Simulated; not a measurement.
# C_O (−2) in a 72-atom cell of ZnO (P6_3mc), part 2 of 2

One charge state (−2) of a substitutional impurity in ZnO (P6_3mc), run in a cell of 72 host atoms with 1 O taken out and 1 C put in.

Plane-wave PAW DFT, PBE; relaxation and single points of a defect supercell at fixed charge in a uniform background.

So far: The starting structure; Relaxing the atoms, PBE.

## Step 2: Relaxing the atoms, PBE (continued)

Level of this step: plane-wave PAW DFT, PBE; relaxation of all atoms of a defect supercell at fixed charge in a uniform background; PAW set soft_1.

The steps of the relaxation:

| step | energy less that of the first step (eV) | largest force component (eV/Å) |
| --- | --- | --- |
| 1 | 0.0000 | 0.6050 |
| 2 | -0.2311 | 0.4080 |
| 3 | -0.4149 | 0.0829 |
| 4 | -0.4178 | 0.0746 |
| 5 | -0.4227 | 0.0107 |
| 6 | -0.4228 | 0.0040 |

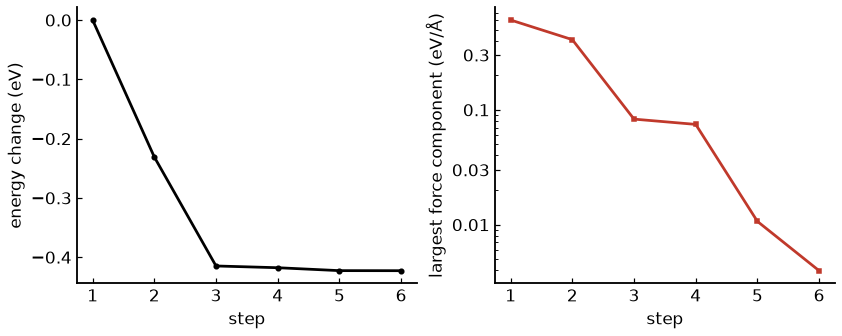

Energy and largest force along the relaxation.

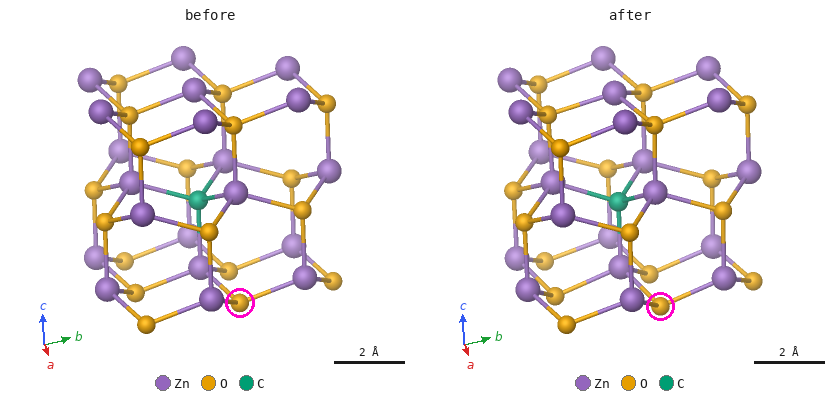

Before and after: the atoms that start within 5 Å of the centre. O59, which moves most, is ringed if it is among them.

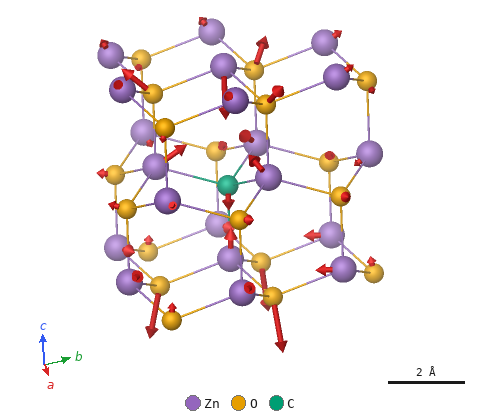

Displacements in the relaxation from the typed sites near the centre, exaggerated, the mean shift taken out; the longest in the cell stands for 0.08 Å.

The atoms that moved most (Å, from the sites as typed, ahead of the random displacement, the mean shift of all atoms taken out):

| atom | dx | dy | dz | length |
| --- | --- | --- | --- | --- |
| O59 | 0.017 | 0.010 | -0.078 | 0.081 |
| O35 | -0.016 | 0.009 | -0.078 | 0.080 |
| O27 | 0.000 | -0.017 | -0.077 | 0.079 |
| Zn37 | 0.000 | 0.000 | -0.074 | 0.074 |
| O40 | 0.000 | 0.000 | -0.064 | 0.064 |
| O31 | 0.000 | -0.041 | 0.037 | 0.055 |
| O39 | -0.036 | 0.020 | 0.036 | 0.055 |
| O63 | 0.035 | 0.020 | 0.034 | 0.053 |

The largest force component ends at 0.0040 eV/Å, within the tolerance of 0.008 eV/Å. The energy fell by 0.42 eV, counted from the randomly displaced start.

Neighbours of C36 at the end:

| atom | distance (Å) |
| --- | --- |
| Zn33 | 1.943 |
| Zn62 | 1.979 |
| Zn38 | 1.980 |
| Zn30 | 1.981 |
| Zn37 | 3.242 |
| O44 | 3.292 |
| O28 | 3.292 |
| O68 | 3.294 |
| O4 | 3.295 |
| O60 | 3.295 |
| O12 | 3.295 |
| O27 | 3.304 |
| O35 | 3.305 |
| O59 | 3.307 |
| O63 | 3.329 |
| O39 | 3.331 |

## Step 3: Single point

The relaxed structure is kept and the sampling changed to a 2×2×2 shifted mesh. This run also reports how far each state near the gap is spread.

The sampling is now a 2×2×2 shifted mesh.

Input file qm2.point/input.yaml:

```yaml
crystal:
  checkpoint: "../qm2.relax_smeared.run"
  host: checkpoint
total_charge: -2
basis:
  ecutwfc: 420
  xc_grid: 2
hamiltonian:
  xc: pbe
  pseudopotentials: { kind: paw, paw: { folder: soft_1 } }
kpoints:
  mp_grid: { grid: [2, 2, 2], shift: [0.5, 0.5, 0.5] }
scf:
  occupations: { method: fermi_dirac, width: 0.01 }
  max_iter: 60
output:
  forces: true
  eigenvalues: true
  charged_corrections:
    epsilon: [5.21, 5.21, 5.27]
    static_epsilon: [10.46, 10.46, 11.47]
    defect_position: [0.555556, 0.444444, 0.440271]
  eigenstates: { localisation: true }
  populations: true
  band_densities: [{ bands: [v1, v1] }, { bands: [c1, c1] }]
  write_density: true
  write_potential: true
  volumetric_format: npy
  elf: true
checkpoint:
  read: "../qm2.relax_smeared.run"
  write: "../qm2.point.run"
  compress: false
  write_wavefunctions: false
  write_every: 100000
```

Command:

```console
dft run input.yaml --threads 4 --pin off --max-ram 7536MiB --backend cpu --events-out ev --progress --plain --runs-dir out
```

Numbers of over 12 decimals in the logs are rounded to 6 here.

Log:

```text
[...]
crystal.checkpoint: the structure is that of <dir>, a `relax` run, at its step 6: its result, under pbe at a charge of -2 e; 72 atoms read, 0 with a starting moment; crystal.structure_sha256 for this input is
[...]
Crystal: 72 atoms, lattice volume = 887.815 Å³
Basis set: ecut = 420 eV, 17399 PW (Γ), exchange–correlation on 144×144×144 points (8 copies of the dense FFT grid, shifted against one another)
Bands: 396, of which v1, the nominal top of the filled ones, is band 324 counted from 1 (323 counted from 0)
Symmetry: 1 space group operations
[...]
k-points: 4 of 8 (time reversal used)
[...]
Stability of the state it starts from, as read at its close in the unpolarized treatment: not read negative (Ritz values of 1 − χ₀K, real part plus size of imaginary part, from 1.1 to 1.3, by its mixing steps under no symmetry)
[...]
iter 1 solved again at ethr=4.56e-4 eV; its pass at ethr=3.10e-3 eV (dr2=2.95e0 eV) is discarded
[...]
SCF iter  12: F=-139589.733826 eV  HF=-139589.733826 eV  |F-HF|=7.51e-9  |Δ(HF+E_count)|=   1.13e-7  Δρ=1.98e-6  dr2=3.88e-8  ethr=1.54e-11  ⟨swp⟩=14.0  Hψ=14341  notcnv=0
SCF 1 converged in 12 iterations: F = -139589.733826 eV  dr2 = 3.88e-8
[...]
SCF converged after 12 iterations
Free energy (F): -139589.733826 eV
[...]
Internal energy: -139589.733824 eV  (E = F + TS)
E sigma→0 (E₀):  -139589.733825 eV
Entropy (-TS):   -0.000002 eV (-0.000 meV/atom)
Fermi energy:    8.354304 eV
[...]
--- Forces (eV/Å), atoms counted from 1 ---
  atom   1  Zn     0.09826409     0.09519547     0.30498979
  atom   2  Zn     0.02836477     0.01554214     0.05362477
  [... 1 atom left out ...]
  atom   4  O     -0.30591231    -0.36355309    -0.04583890
  [... 23 atoms left out ...]
  atom  28  O      0.27907369    -0.31386930    -0.04280261
  [... 1 atom left out ...]
  atom  30  Zn    -0.04194982     0.73785555    -0.48601254
  [... 2 atoms left out ...]
  atom  33  Zn    -0.01155465     0.00180321     0.41000188
  [... 2 atoms left out ...]
  atom  36  C      0.06908863    -0.04907449     0.51462782
  atom  37  Zn     0.00984888    -0.00529215    -0.33983765
  atom  38  Zn     0.59320243    -0.32978901    -0.41176354
  [... 5 atoms left out ...]
  atom  44  O     -0.14218458     0.37327175    -0.04798291
  [... 17 atoms left out ...]
  atom  62  Zn    -0.66151905    -0.32147068    -0.46712428
  [... 5 atoms left out ...]
  atom  68  O      0.16423855     0.44218930    -0.04962840
  [... 4 atoms left out ...]
  max |Σ_I F_I| component: 1.45e-5 eV/Å
[...]
F Makov-Payne    = n/a  (the rows are of the electrons' constant alone; dft place-levels tells what screens the charge)
[...]
--- Band table (eV) ---
[...]
[... further k-points left out ...]
--- Löwdin populations: 72 sites ---
  site symbol       q [e]
     0     Zn     10.5790
     1     Zn     10.5773
  [... 1 atom left out ...]
     3      O      7.2821
  [... 23 atoms left out ...]
    27      O      7.2772
  [... 1 atom left out ...]
    29     Zn     10.6326
  [... 2 atoms left out ...]
    32     Zn     10.6368
  [... 2 atoms left out ...]
    35      C      5.8637
    36     Zn     10.5831
    37     Zn     10.6291
  [... 5 atoms left out ...]
    43      O      7.2772
  [... 17 atoms left out ...]
    61     Zn     10.6326
  [... 5 atoms left out ...]
    67      O      7.2821
  [... 4 atoms left out ...]
  spilling = 0.009610 (of n_electrons = 648.000000)
--- Band densities, each state counted as filled ---
  window                                       electrons  max residual (eV)  cut levels
  bands: [v1, v1]                               2.000000             2.7e-9           0
  bands: [c1, c1]                               2.000000             4.4e-5           0
```

It took 2.6 min on 4 threads of Arm Neoverse V2, shared host; peak memory 4.8 GiB; 10 min of CPU time.

Under PBE at a 2×2×2 shifted mesh the largest force component on this structure is 0.74 eV/Å, so it isn't at rest in these settings.

States next to the filling edge at the first k-point, on the run's own zero (eigenstates.tsv). The participation number counts the atoms that a state is spread over, of 72; bands count from 0.

| spin | band | energy (eV) | occupation | participation | largest share on | share |
| --- | --- | --- | --- | --- | --- | --- |
| both | 318 | 6.253 | 2.00 | 48.4 | O12 | 0.05 |
| both | 319 | 6.348 | 2.00 | 51.3 | O68 | 0.05 |
| both | 320 | 6.410 | 2.00 | 40.5 | O68 | 0.06 |
| both | 321 | 7.893 | 2.00 | 6.4 | C36 | 0.35 |
| both | 322 | 7.944 | 2.00 | 6.1 | C36 | 0.37 |
| both | 323 | 8.090 | 2.00 | 5.5 | C36 | 0.38 |
| both | 324 | 8.941 | 0.00 | 57.5 | C36 | 0.07 |
| both | 325 | 9.639 | 0.00 | 57.2 | Zn10 | 0.03 |
| both | 326 | 9.779 | 0.00 | 54.7 | O40 | 0.03 |
| both | 327 | 9.994 | 0.00 | 66.3 | C36 | 0.03 |
| both | 328 | 10.499 | 0.00 | 56.2 | O47 | 0.03 |

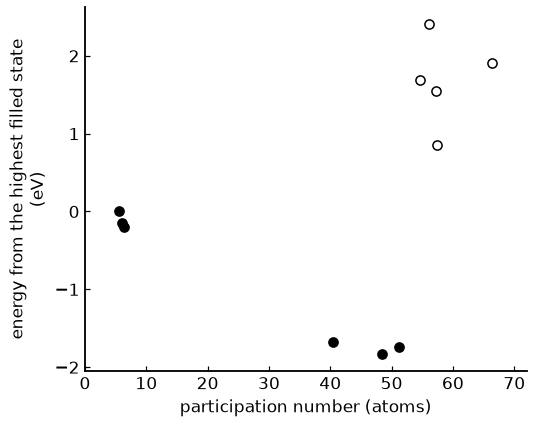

States next to the filling edge at the first k-point: energy against spread. Filled marks are occupied, open marks empty.

Under PBE at the first k-point of a 2×2×2 shifted mesh, the highest filled state is spread over 6 of 72 atoms, and the lowest empty one, 0.85 eV above it, is spread over 57 of 72 atoms.

Löwdin populations of the atoms near the centre, and their excess over far atoms of the same element, which can also hold differences between inequivalent host sites (the log counts sites from 0):

| atom | distance from the centre (Å) | electrons | excess |
| --- | --- | --- | --- |
| C36 | 0.03 | 5.864 | - |
| Zn38 | 1.97 | 10.629 | 0.052 |
| Zn62 | 1.97 | 10.633 | 0.056 |
| Zn30 | 1.97 | 10.633 | 0.056 |
| Zn33 | 1.98 | 10.637 | 0.060 |
| Zn37 | 3.21 | 10.583 | 0.006 |
| O44 | 3.29 | 7.277 | -0.007 |
| O28 | 3.29 | 7.277 | -0.007 |

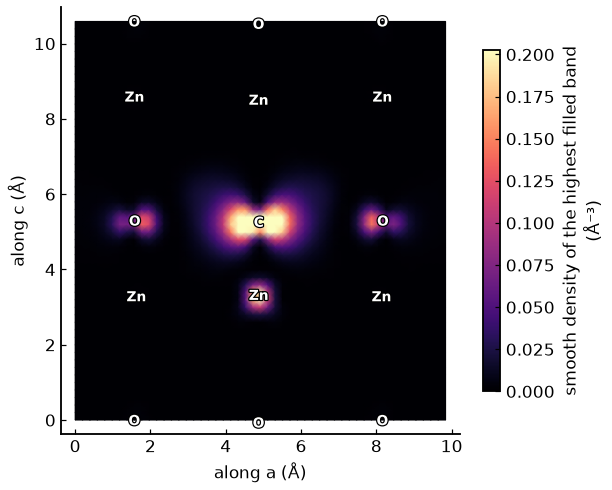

Smooth density of the highest filled band in the ac plane at fractional y = 0.444, through the centre, with atoms of Zn and O and C within 0.45 Å of it.

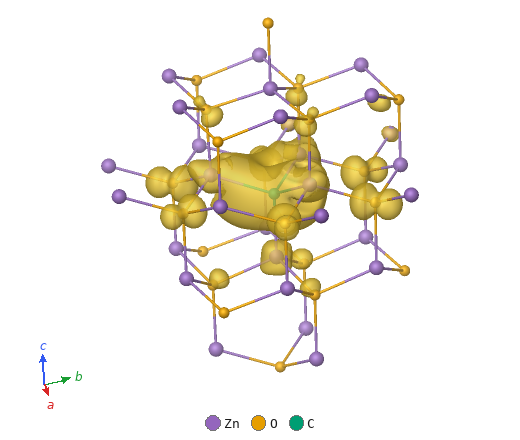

Surface of smooth density of the highest filled band = 0.018 Å⁻³, which holds about 70 % of the integral of its size. Atoms within 5.5 Å of the centre are drawn.

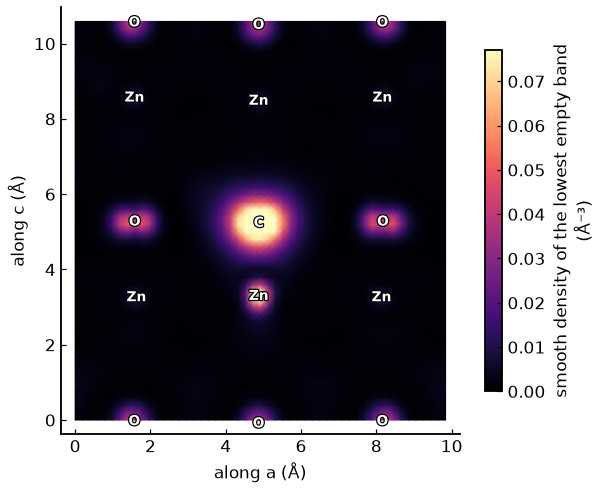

Smooth density of the lowest empty band in the ac plane at fractional y = 0.444, through the centre, with atoms of Zn and O and C within 0.45 Å of it.

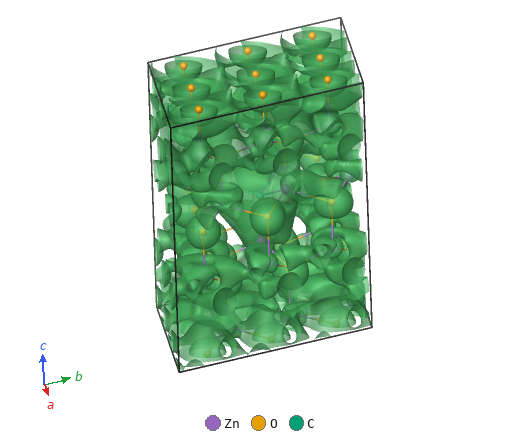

Surface of smooth density of the lowest empty band = 0.0017 Å⁻³, which holds about 70 % of the integral of its size.

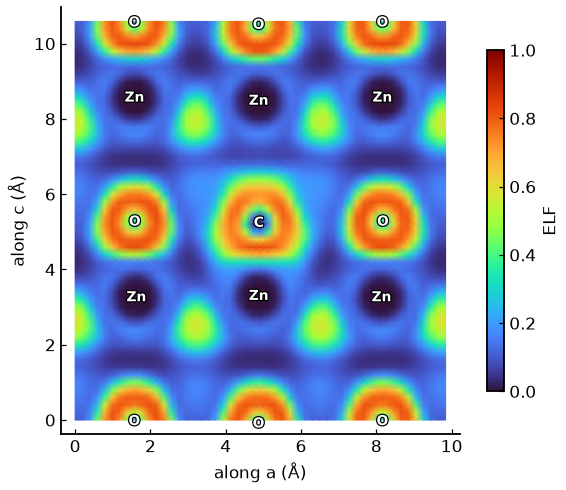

ELF in the ac plane at fractional y = 0.444, through the centre, with atoms of Zn and O and C within 0.45 Å of it. It is the smooth field of the valence electrons, not physical close to the nuclei.

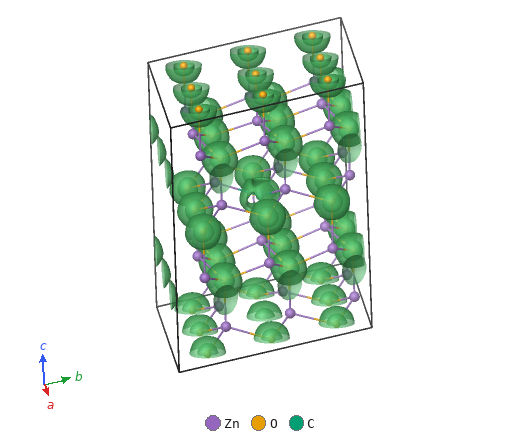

Surface of ELF = 0.76.

From the caveats of place-levels on the PBE run of this state at a 2×2×2 shifted mesh, each cut to its opening words:

- charge −2: it parts from the run at its places by a charge that spreads by about 1.8 Å along one vector (1.5 Å or more is wide), by its potential at epsilon [5.21, 5.21, [...]
- charge −2: its alignment with the host at atomic sites is doubtful: the mean over the far sites moves by +0.0702 eV from their farther parts to their nearer, more than [...]
- charge −2: the host's ions (past the first shell or, of a walk that freed a part, those that it held) aren't shown at rest: they stand up to 0.081 Å off their sites, 0.65 [...]
- charge −2: its displacements don't fall off away from the defect: farther atoms stand 0.015 Å off the host's places

## Step 4: Summary of results

```yaml
charge: −2
total_moment: none, the run has no spin polarisation
energy_gained_in_the_first_finished_relaxation_of_this_state_as_set_up: 0.42 eV, from the randomly displaced start
largest_displacement_from_the_ideal_sites: 0.08 Å
neighbours_of_c36: Zn 1.94, Zn 1.98, Zn 1.98, Zn 1.98, Zn 3.24, O 3.29, O 3.29, O 3.29, O 3.29, O 3.29, O 3.30, O 3.30, O 3.31, O 3.31 Å
move_of_c36_off_its_site: 0.03 Å
highest_filled_state_at_the_first_k_point: spread over 6 of 72 atoms
lowest_empty_state_at_the_first_k_point: 0.85 eV above it, spread over 57 of 72 atoms
```

At charge −2 the cell relaxes by 0.42 eV from its start (a figure that depends in part on that start) in its first finished relaxation; after the last one (PBE) atoms stand up to 0.08 Å from the ideal sites; at the first k-point the highest filled state is spread over 6 of 72 atoms and the lowest empty one lies 0.85 eV above it. place-levels (PBE) holds charge −2 at 0 μB (lowest) and 2 μB (0.65 eV over the lowest). The energy fell by 0.423 eV from the randomly displaced start; against the sites as typed, O59 ends farthest off, by 0.08 Å, once the mean shift is taken out. Against a neutral run at the same places, place-levels reads the difference in charge as wide (1.84 Å where it is widest against the cell, wide from 1.48 Å); the carrier so read can be that of either run. Limits: PBE makes the gap too small and tends to spread out bound carriers; force components of up to 0.74 eV/Å remain in a run at the final settings.

[Logs are printed without paths, hosts, clocks, repeated set-up lines and the standing remarks that a program may print on its own settings, such as how far it seeks lower states.]

[Hosts, paths, dates, database ids (printed as entryN), source tags and the programs' standing remarks are cut or masked in the printed files.]

[A defect's name tells the site on which it was built; relaxed atoms can leave that site.]

[For some hosts the program warned that the k-mesh of the response run may be too coarse for force constants and the static dielectric constant; such warnings are not shown here.]
